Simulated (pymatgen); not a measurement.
# X-ray and neutron powder patterns of Ca₃AsCl₃

Ca₃AsCl₃ in the cubic space group Pm3̄m, a = 5.756 Å (computed by DFT). The two patterns below are simulations from the same structure, for Cu Kα radiation (1.5418 Å) and neutrons of 1.494 Å (without magnetic scattering). The axis d doesn’t depend on the wavelength, so lines of the same planes stand at the same place.

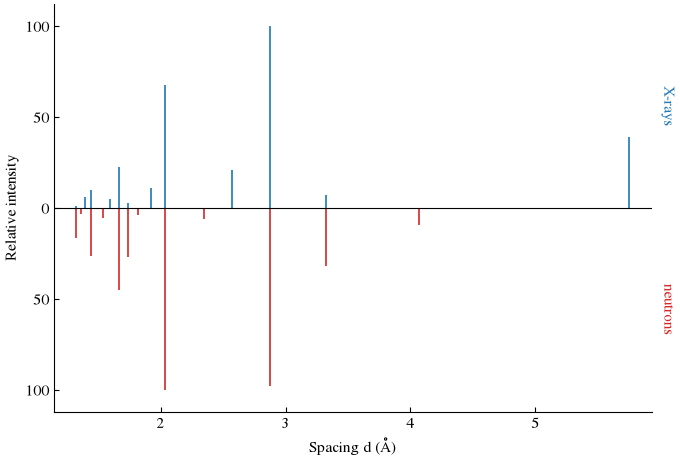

In the range that both cover, (200) (d = 2.878 Å) is the strongest line with X-rays and (220) (d = 2.035 Å) with neutrons. (220) goes from 68 % with X-rays to 100 % with neutrons. X-rays scatter from electrons, so As with 33 of them outweighs Cl with 17, and the atoms' scattering falls off towards small d. Neutrons scatter from nuclei, without such a fall-off, and with scattering lengths that have nothing to do with the number of electrons: 6.6 fm for As, 4.7 fm for Ca and 9.6 fm for Cl. The X-ray pattern was computed with the atoms at rest, the neutron pattern with a B factor of 0.3 Å². Both patterns are scaled to their strongest line in the range shown; lines under about 1 % are missing. The structure is taken as given: this run doesn't tell whether it is the form that the compound takes at room conditions.

Measured cost of the runs behind these results (pymatgen, Ca3AsCl3), all on 1 thread of Arm Neoverse V1, shared host:

| run | wall time |
| --- | --- |
| X-ray powder pattern | 1.6 s |
| neutron powder pattern | 1.5 s |
